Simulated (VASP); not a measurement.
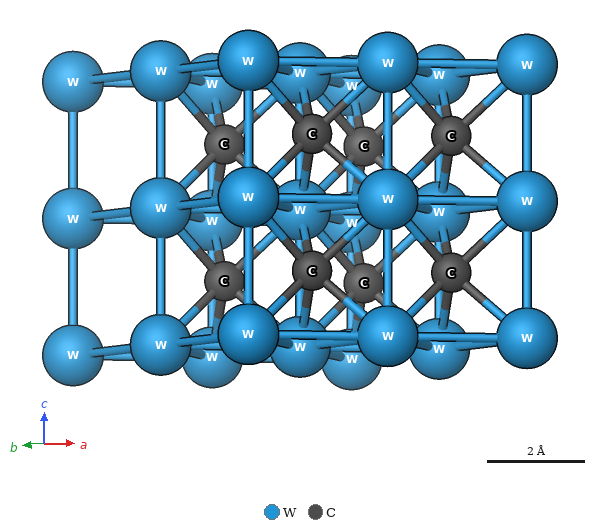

Fig. 1: The structure (ball-and-stick view of the cell of the calculation, seen at an oblique angle).

Run report: WC, core levels calculation (part 1 of 2)

System: WC (16 atoms in the cell).
Method: Kohn-Sham DFT of a periodic cell, PBEsol, VASP PAW PBE potentials, recommended, no spin polarisation (VASP 6.6.1).

The structure derives from an entry of the Crystallography Open Database.

### INCAR
```
SYSTEM = WC
ALGO = Fast
EDIFF = 1E-6
ENCUT = 300
GGA = PS
ICORELEVEL = 1
ISIF = 2
ISMEAR = 1
KPAR = 4
LASPH = .True.
LCHARG = .False.
LREAL = .False.
LWAVE = .False.
NELM = 80
PREC = Accurate
SIGMA = 0.1
```

### KPOINTS
```
k-points
0
Gamma
  6 6 6
  0 0 0
```

### POSCAR
```
WC
1.0
    5.8130000000      0.0000000000      0.0000000000
   -2.9065000000      5.0342056720      0.0000000000
    0.0000000000      0.0000000000      5.6732000000
W C
8 8
Direct
    0.0000000000      0.0000000000      0.0000000000
    0.0000000000      0.0000000000      0.5000000000
    0.0000000000      0.5000000000      0.0000000000
    0.0000000000      0.5000000000      0.5000000000
    0.5000000000      0.0000000000      0.0000000000
    0.5000000000      0.0000000000      0.5000000000
    0.5000000000      0.5000000000      0.0000000000
    0.5000000000      0.5000000000      0.5000000000
    0.3333333334      0.1666666666      0.2500000000
    0.3333333334      0.1666666666      0.7500000000
    0.3333333334      0.6666666667      0.2500000000
    0.3333333334      0.6666666667      0.7500000000
    0.8333333334      0.1666666666      0.2500000000
    0.8333333334      0.1666666666      0.7500000000
    0.8333333334      0.6666666667      0.2500000000
    0.8333333334      0.6666666667      0.7500000000
```

Run on 4 threads of AMD EPYC (Zen 5), 64 GiB of memory available, shared host.

Command:
```bash
cat potpaw_PBE.64/W_sv/POTCAR potpaw_PBE.64/C/POTCAR > POTCAR
mpirun -np 4 vasp_std > vasp.out
```

### OSZICAR
```
N       E                     dE             d eps       ncg     rms          rms(c)
DAV:   1     0.149852697743E+04    0.14985E+04   -0.56680E+04  4880   0.135E+03
DAV:   2    -0.736959296847E+02   -0.15722E+04   -0.15147E+04  4878   0.485E+02
DAV:   3    -0.208317883128E+03   -0.13462E+03   -0.12913E+03  5720   0.132E+02
DAV:   4    -0.213128359093E+03   -0.48105E+01   -0.47300E+01  5608   0.228E+01
DAV:   5    -0.213266526970E+03   -0.13817E+00   -0.13763E+00  5816   0.349E+00    0.935E+01
RMM:   6    -0.190618303774E+03    0.22648E+02   -0.10426E+02  6066   0.268E+01    0.311E+01
RMM:   7    -0.191750003158E+03   -0.11317E+01   -0.19139E+01  6586   0.101E+01    0.891E+00
RMM:   8    -0.191519048627E+03    0.23095E+00   -0.47187E+00  6060   0.572E+00    0.419E+00
RMM:   9    -0.191284825441E+03    0.23422E+00   -0.77521E-01  5930   0.299E+00    0.627E-01
RMM:  10    -0.191313101401E+03   -0.28276E-01   -0.46857E-01  6081   0.150E+00    0.921E-01
RMM:  11    -0.191300644741E+03    0.12457E-01   -0.10133E-01  5929   0.102E+00    0.198E-01
RMM:  12    -0.191300554232E+03    0.90509E-04   -0.10333E-02  6432   0.343E-01    0.103E-01
RMM:  13    -0.191300605732E+03   -0.51501E-04   -0.23901E-03  6519   0.142E-01    0.345E-02
RMM:  14    -0.191300641546E+03   -0.35814E-04   -0.27472E-04  6556   0.535E-02    0.503E-02
RMM:  15    -0.191300611997E+03    0.29549E-04   -0.16305E-04  6356   0.373E-02    0.937E-03
RMM:  16    -0.191300615195E+03   -0.31980E-05   -0.43627E-05  6531   0.198E-02    0.387E-03
RMM:  17    -0.191300615569E+03   -0.37424E-06   -0.46293E-06  4536   0.616E-03
   1 F= -.19130062E+03 E0= -.19130127E+03  d E =0.197188E-02
```

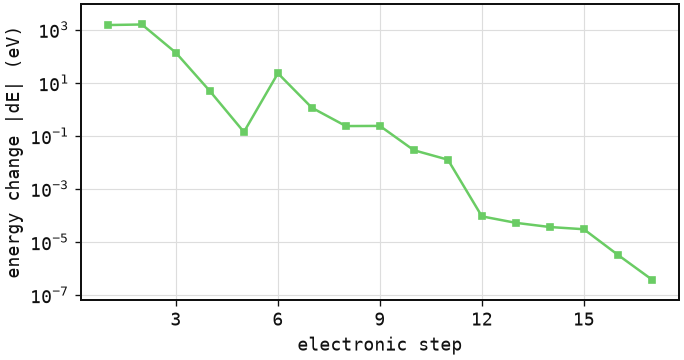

Fig. 2: Convergence of the self-consistent field: energy change |dE| against the electronic step. It takes 17 electronic steps. The density is held fixed in the first few steps, and dE rises again when its update begins.

### Parts of OUTCAR
```
SYSTEM = WC
   EDIFF = 1E-6
   ENCUT = 300
   GGA = PS
   ISIF = 2
   ISMEAR = 1
   LASPH = .True.
   LREAL = .False.
   NELM = 80
   PREC = Accurate

 ion  position               nearest neighbor table
   1  0.000  0.000  0.000-  13 2.20  14 2.20  15 2.20  16 2.20   9 2.20  10 2.20   2 2.84   2 2.84
                             7 2.91   3 2.91   3 2.91   7 2.91   5 2.91   5 2.91
   2  0.000  0.000  0.500-  13 2.20  14 2.20  15 2.20  16 2.20   9 2.20  10 2.20   1 2.84   1 2.84
                             8 2.91   4 2.91   4 2.91   8 2.91   6 2.91   6 2.91
   3  0.000  0.500  0.000-  15 2.20  16 2.20  13 2.20  14 2.20  11 2.20  12 2.20   4 2.84   4 2.84
                             5 2.91   1 2.91   1 2.91   5 2.91   7 2.91   7 2.91
   4  0.000  0.500  0.500-  15 2.20  16 2.20  13 2.20  14 2.20  11 2.20  12 2.20   3 2.84   3 2.84
                             6 2.91   2 2.91   2 2.91   6 2.91   8 2.91   8 2.91
   5  0.500  0.000  0.000-   9 2.20  10 2.20  11 2.20  12 2.20  13 2.20  14 2.20   6 2.84   6 2.84
                             7 2.91   3 2.91   7 2.91   3 2.91   1 2.91   1 2.91
   6  0.500  0.000  0.500-   9 2.20  10 2.20  11 2.20  12 2.20  13 2.20  14 2.20   5 2.84   5 2.84
                             8 2.91   4 2.91   8 2.91   4 2.91   2 2.91   2 2.91
   7  0.500  0.500  0.000-  11 2.20  12 2.20   9 2.20  10 2.20  15 2.20  16 2.20   8 2.84   8 2.84
                             1 2.91   5 2.91   5 2.91   1 2.91   3 2.91   3 2.91
   8  0.500  0.500  0.500-  11 2.20  12 2.20   9 2.20  10 2.20  15 2.20  16 2.20   7 2.84   7 2.84
                             2 2.91   6 2.91   6 2.91   2 2.91   4 2.91   4 2.91
   9  0.333  0.167  0.250-   5 2.20   6 2.20   7 2.20   8 2.20   1 2.20   2 2.20
  10  0.333  0.167  0.750-   5 2.20   6 2.20   7 2.20   8 2.20   1 2.20   2 2.20
  11  0.333  0.667  0.250-   5 2.20   6 2.20   7 2.20   8 2.20   3 2.20   4 2.20
  12  0.333  0.667  0.750-   5 2.20   6 2.20   7 2.20   8 2.20   3 2.20   4 2.20
  13  0.833  0.167  0.250-   1 2.20   2 2.20   3 2.20   4 2.20   5 2.20   6 2.20
  14  0.833  0.167  0.750-   1 2.20   2 2.20   3 2.20   4 2.20   5 2.20   6 2.20
  15  0.833  0.667  0.250-   1 2.20   2 2.20   3 2.20   4 2.20   7 2.20   8 2.20
  16  0.833  0.667  0.750-   1 2.20   2 2.20   3 2.20   4 2.20   7 2.20   8 2.20

  LATTYP: Found a hexagonal cell.
 ALAT       =     5.8130000000
 C/A-ratio  =     0.9759504559

  Lattice vectors:

 A1 = (   5.8130000000,   0.0000000000,   0.0000000000)
 A2 = (  -2.9065000000,   5.0342056720,   0.0000000000)
 A3 = (   0.0000000000,   0.0000000000,   5.6732000000)

Analysis of symmetry for initial positions (statically):
=====================================================================
 Subroutine PRICEL returns following result:

  LATTYP: Found a hexagonal cell.
 ALAT       =     2.9065000000
 C/A-ratio  =     0.9759504559

  Lattice vectors:

 A1 = (   2.9065000000,   0.0000000000,   0.0000000000)
 A2 = (  -1.4532500000,   2.5171028360,   0.0000000000)
 A3 = (   0.0000000000,   0.0000000000,   2.8366000000)

   8 primitive cells build up your supercell.

 Routine SETGRP: Setting up the symmetry group for a
 hexagonal supercell.

 Subroutine GETGRP returns: Found 12 space group operations
 (whereof 12 operations were pure point group operations)
 out of a pool of 24 trial point group operations.

The static configuration has the point symmetry D_3h.

Analysis of symmetry for dynamics (positions and initial velocities):
=====================================================================
 Subroutine PRICEL returns following result:

  LATTYP: Found a hexagonal cell.
 ALAT       =     2.9065000000
 C/A-ratio  =     0.9759504559

  Lattice vectors:

 A1 = (   2.9065000000,   0.0000000000,   0.0000000000)
 A2 = (  -1.4532500000,   2.5171028360,   0.0000000000)
 A3 = (   0.0000000000,   0.0000000000,   2.8366000000)

   8 primitive cells build up your supercell.

 Routine SETGRP: Setting up the symmetry group for a
 hexagonal supercell.

 Subroutine GETGRP returns: Found 12 space group operations
 (whereof 12 operations were pure point group operations)
 out of a pool of 24 trial point group operations.

The dynamic configuration has the point symmetry D_3h.

 Subroutine INISYM returns: Found 12 space group operations
 (whereof 12 operations are pure point group operations),
 and found     8 'primitive' translations

----------------------------------------------------------------------------------------

                                     Primitive cell

  volume of cell :      20.7525

  direct lattice vectors                    reciprocal lattice vectors
     2.906500000  0.000000000  0.000000000     0.344056425  0.198641070  0.000000000
    -1.453250000  2.517102836  0.000000000     0.000000000  0.397282139  0.000000000
     0.000000000  0.000000000  2.836600000     0.000000000  0.000000000  0.352534725

  length of vectors
     2.906500000  2.906500000  2.836600000     0.397282139  0.397282139  0.352534725

  position of ions in fractional coordinates (direct lattice)
     0.000000000  0.000000000  0.000000000
     0.666666667  0.333333333  0.500000000

  ion indices of the primitive-cell ions
   primitive index   ion index
                 1           1
                 2          13

----------------------------------------------------------------------------------------

 KPOINTS: k-points

Automatic generation of k-mesh.
 Grid dimensions read from file:
 generate k-points for:    6    6    6

 Generating k-lattice:

  Cartesian coordinates                     Fractional coordinates (reciprocal lattice)
     0.028671369  0.016553422  0.000000000     0.166666667  0.000000000  0.000000000
     0.000000000  0.033106845  0.000000000     0.000000000  0.166666667  0.000000000
     0.000000000  0.000000000  0.029377894     0.000000000  0.000000000  0.166666667

  Length of vectors
     0.033106845  0.033106845  0.029377894

  Shift w.r.t. Gamma in fractional coordinates (k-lattice)
     0.000000000  0.000000000  0.000000000

 Subroutine IBZKPT returns following result:
 ===========================================

 Found     28 irreducible k-points:

 Following reciprocal coordinates:
            Coordinates               Weight
  0.000000  0.000000  0.000000      1.000000
  0.166667  0.000000  0.000000      6.000000
  0.333333  0.000000  0.000000      6.000000
  0.500000  0.000000  0.000000      3.000000
  0.166667  0.166667  0.000000      6.000000
  0.333333  0.166667  0.000000     12.000000
  0.333333  0.333333  0.000000      2.000000
  0.000000  0.000000  0.166667      2.000000
  0.166667  0.000000  0.166667     12.000000
  0.333333  0.000000  0.166667     12.000000
  0.500000  0.000000  0.166667      6.000000
  0.166667  0.166667  0.166667     12.000000
  0.333333  0.166667  0.166667     24.000000
  0.333333  0.333333  0.166667      4.000000
  0.000000  0.000000  0.333333      2.000000
  0.166667  0.000000  0.333333     12.000000
  0.333333  0.000000  0.333333     12.000000
  0.500000  0.000000  0.333333      6.000000
  0.166667  0.166667  0.333333     12.000000
  0.333333  0.166667  0.333333     24.000000
  0.333333  0.333333  0.333333      4.000000
  0.000000  0.000000  0.500000      1.000000
  0.166667  0.000000  0.500000      6.000000
  0.333333  0.000000  0.500000      6.000000
 [... further k-points ...]
   k-points           NKPTS =     28   k-points in BZ     NKDIM =     28   number of bands    NBANDS=     86
   number of dos      NEDOS =    301   number of ions     NIONS =     16
   total plane-waves  NPLWV =  41472
   dimension x,y,z NGX =    36 NGY =   36 NGZ =   32
   dimension x,y,z NGXF=    72 NGYF=   72 NGZF=   64
   ions per type =               8   8
   NGX,Y,Z   is equivalent  to a cutoff of  10.30, 10.30,  9.38 a.u.
   NGXF,Y,Z  is equivalent  to a cutoff of  20.59, 20.59, 18.75 a.u.
 SYSTEM =  WC
   PREC   = accura    normal or accurate (medium, high low for compatibility)
   ISTART =      0    job   : 0-new  1-cont  2-samecut
   ICHARG =      2    charge: 1-file 2-atom 10-const
   ISPIN  =      1    spin polarized calculation?
   LNONCOLLINEAR =      F non collinear calculations
   LSORBIT =      F    spin-orbit coupling
   LASPH  =      T    aspherical Exc in radial PAW
   ENCUT  =  300.0 eV  22.05 Ry    4.70 a.u.   8.21  8.21  8.01*2*pi/ulx,y,z
   NELM   =     80;   NELMIN=  2; NELMDL= -5     # of ELM steps
   EDIFF  = 0.1E-05   stopping-criterion for ELM
   LREAL  =      F    real-space projection
   EDIFFG = 0.1E-04   stopping-criterion for IOM
   NSW    =      0    number of steps for IOM
   IBRION =     -1    ionic relax: 0-MD 1-quasi-New 2-CG
   NFREE  =      0    steps in history (QN), initial steepest desc. (CG)
   ISIF   =      2    stress and relaxation
   ISYM   =      2    0-nonsym 1-usesym 2-fastsym
   POTIM  = 0.5000    time-step for ionic-motion
   TEBEG  =    0.0;   TEEND  =   0.0 temperature during run
   PSTRESS=    0.0 pullay stress
   NELECT =     144.0000    total number of electrons
   NUPDOWN=      -1.0000    fix difference up-down
   EMIN   =  10.00;   EMAX   =-10.00  energy-range for DOS
   EFERMI =   0.00;   METHOD = LEGACY
   ISMEAR =     1;   SIGMA  =   0.10  broadening in eV -4-tet -1-fermi 0-gaus
   EFERMI_NEDOS =   21; number of points for ismear=-14 and -15
   IALGO  =     68    algorithm
   IMIX   =      4    mixing-type and parameters
     AMIX     =   0.40;   BMIX     =  1.00
     AMIX_MAG =   1.60;   BMIX_MAG =  1.00
  volume/ion in A,a.u.               =      10.38        70.02
  Fermi-wavevector in a.u.,A,eV,Ry     =   1.561262  2.950358 33.164744  2.437540
  Thomas-Fermi vector in A             =   2.664353
   LORBIT       =      0    0 simple, 1 ext, 2 COOP (PROOUT), +10 PAW based schemes
   GGA     = PS    functional components
   LHFCALC =     F    Hartree Fock is set to
   AEXX    =    0.0000 exact exchange contribution
   IVDW    =     0    specifies the selected vdW correction
   LEPSILON=     F    determine dielectric tensor
   LRPA    =     F    only Hartree local field effects (RPA)
 non-spin polarized calculation
 RMM-DIIS sequential band-by-band and
 Methfessel and Paxton  Order N= 1 SIGMA  =   0.10
  energy-cutoff  :      300.00
  volume of cell :      166.02
 maximum number of plane-waves:      1976
 NGX is ok and might be reduce to    36
   NGX = 17   NGY = 17   NGZ = 17

 number of electron     144.0000002 magnetization

 Free energy of the ion-electron system (eV)
  ---------------------------------------------------
  ext. energy  EPLUGINS =         0.00000000
  ---------------------------------------------------
  free energy    TOTEN  =      -191.30061557 eV

  energy without entropy =     -191.30258745  energy(sigma->0) =     -191.30127286

 the core state eigenenergies are
   1-  1s -69451.8169  2s -11972.4051  2p -10466.0078  3s  -2745.0144  3p  -2299.1274
       3d  -1787.0894  4s   -553.4822  4p   -407.2706  4d   -222.1541  4f    -17.0627

   2-  1s -69451.8169  2s -11972.4051  2p -10466.0078  3s  -2745.0144  3p  -2299.1274
       3d  -1787.0894  4s   -553.4822  4p   -407.2706  4d   -222.1541  4f    -17.0627

   3-  1s -69451.8169  2s -11972.4051  2p -10466.0078  3s  -2745.0144  3p  -2299.1274
       3d  -1787.0894  4s   -553.4822  4p   -407.2706  4d   -222.1541  4f    -17.0627

   4-  1s -69451.8169  2s -11972.4051  2p -10466.0078  3s  -2745.0144  3p  -2299.1274
       3d  -1787.0894  4s   -553.4822  4p   -407.2706  4d   -222.1541  4f    -17.0627

   5-  1s -69451.8169  2s -11972.4051  2p -10466.0078  3s  -2745.0144  3p  -2299.1274
       3d  -1787.0894  4s   -553.4822  4p   -407.2706  4d   -222.1541  4f    -17.0627

   6-  1s -69451.8169  2s -11972.4051  2p -10466.0078  3s  -2745.0144  3p  -2299.1274
       3d  -1787.0894  4s   -553.4822  4p   -407.2706  4d   -222.1541  4f    -17.0627

   7-  1s -69451.8169  2s -11972.4051  2p -10466.0078  3s  -2745.0144  3p  -2299.1274
       3d  -1787.0894  4s   -553.4822  4p   -407.2706  4d   -222.1541  4f    -17.0627

   8-  1s -69451.8169  2s -11972.4051  2p -10466.0078  3s  -2745.0144  3p  -2299.1274
       3d  -1787.0894  4s   -553.4822  4p   -407.2706  4d   -222.1541  4f    -17.0627

   9-  1s   -255.0728
  10-  1s   -255.0728
  11-  1s   -255.0728
  12-  1s   -255.0728
  13-  1s   -255.0728
  14-  1s   -255.0728
  15-  1s   -255.0728
  16-  1s   -255.0728

 E-fermi :  10.9138     XC(G=0): -13.9309     alpha+bet :-18.7491

 val. band max:       10.9040712796   @ k =   0.1667   0.0000   0.3333
 cond. band min:      11.0429371665   @ k =   0.1667   0.1667   0.1667
 fundamental gap:      0.1388658869
 Fermi energy:        10.9137676754

 k-point     1 :       0.0000    0.0000    0.0000
  band No.  band energies     occupation
      1     -62.9765      2.00000
      2     -62.9354      2.00000
      3     -62.9185      2.00000
      4     -62.9185      2.00000
      5     -62.9185      2.00000
      6     -62.8793      2.00000
      7     -62.8793      2.00000
      8     -62.8793      2.00000
      9     -27.7189      2.00000
     10     -27.6884      2.00000
     11     -27.6884      2.00000
     12     -27.6884      2.00000
     13     -27.5744      2.00000
     14     -27.5744      2.00000
     15     -27.5744      2.00000
     16     -27.5463      2.00000
     17     -27.5463      2.00000
     18     -27.5463      2.00000
     19     -27.0615      2.00000
     20     -27.0615      2.00000
     21     -27.0615      2.00000
     22     -26.9811      2.00000
     23     -26.9811      2.00000
     24     -26.9811      2.00000
     25     -26.9716      2.00000
     26     -26.8689      2.00000
     27     -26.8689      2.00000
     28     -26.8587      2.00000
     29     -26.8587      2.00000
     30     -26.8587      2.00000
     31     -26.8008      2.00000
     32     -26.8008      2.00000
     33      -3.5321      2.00000
     34      -0.3653      2.00000
     35      -0.3653      2.00000
     36      -0.3653      2.00000
     37      -0.1662      2.00000
     38      -0.1662      2.00000
     39      -0.1662      2.00000
     40       0.5244      2.00000
     41       2.2628      2.00000
     42       3.8862      2.00000
     43       3.8862      2.00000
     44       3.8862      2.00000
     45       4.4701      2.00000
     46       4.4701      2.00000
     47       4.4701      2.00000
     48       6.6147      2.00000
     49       6.6221      2.00000
     50       6.6221      2.00000
     51       6.6221      2.00000
     52       6.7369      2.00000
     53       6.7369      2.00000
     54       6.7369      2.00000
     55       7.3339      2.00000
     56       7.3339      2.00000
     57       7.3339      2.00000
     58       7.3553      2.00000
     59       7.3553      2.00000
     60       7.3553      2.00000
     61       7.6250      2.00000
     62       7.6250      2.00000
     63       8.9485      2.00000
     64       8.9485      2.00000
     65      10.3498      2.00000
     66      10.3498      2.00000
     67      10.5196      2.00000
     68      10.5196      2.00000
     69      10.5196      2.00000
     70      11.0828     -0.03792
     71      11.2419     -0.00004
     72      11.2419     -0.00004
     73      11.2419     -0.00004
     74      13.2776      0.00000
     75      13.2776      0.00000
     76      13.2776      0.00000
     77      14.1718      0.00000
     78      14.1722      0.00000
     79      14.6637      0.00000
     80      15.4657      0.00000
     81      15.5192      0.00000
     82      15.5204      0.00000
     83      15.6740      0.00000
     84      15.9863      0.00000
```

Time and hardware: the VASP run behind this (16 atoms in its input) took 37 s of wall time on 4 MPI ranks of AMD EPYC 9R45 (Zen 5). The machine was shared with other jobs.
